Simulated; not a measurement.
# Relaxation around B on the Al site in AlP

B on the Al site in AlP, a crystal with space group F4̄3m: neutral, in a supercell of 54 atoms. The atoms were relaxed with r²SCAN.

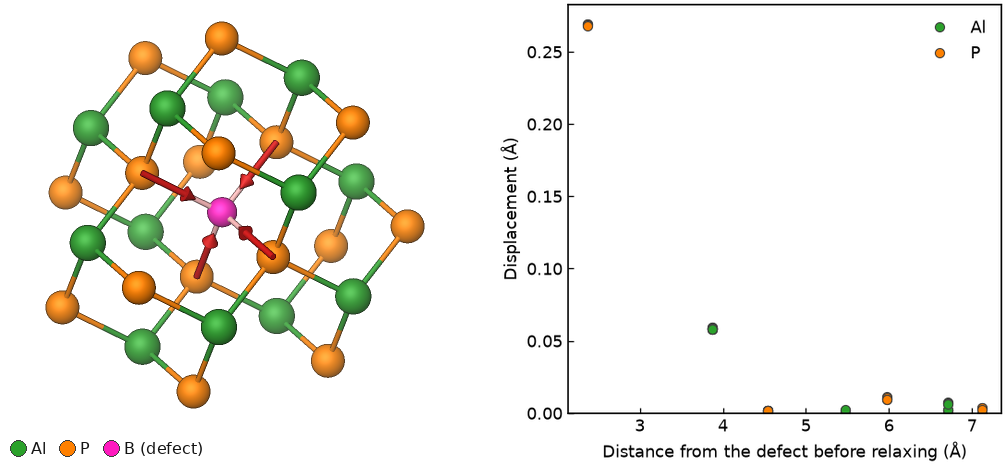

Left: the surroundings of the defect before relaxing, with arrows 6 times as long as the displacements. Right: how far each other atom moves.

The nearest neighbours of the B atom are four P. Their distance from it shrinks from 2.37 to 2.10 Å on average. The largest displacement of another atom is 0.27 Å; beyond 5.8 Å, half the shortest distance between a defect and its periodic image, no atom moves by more than 0.02 Å.

Cost of the run (relaxation of atoms, r2SCAN, Al26BP27, 54 atoms, k-mesh 2×2×2, cutoff 500 eV): 4 min of wall time on 4 threads of Arm Neoverse V1, shared host.
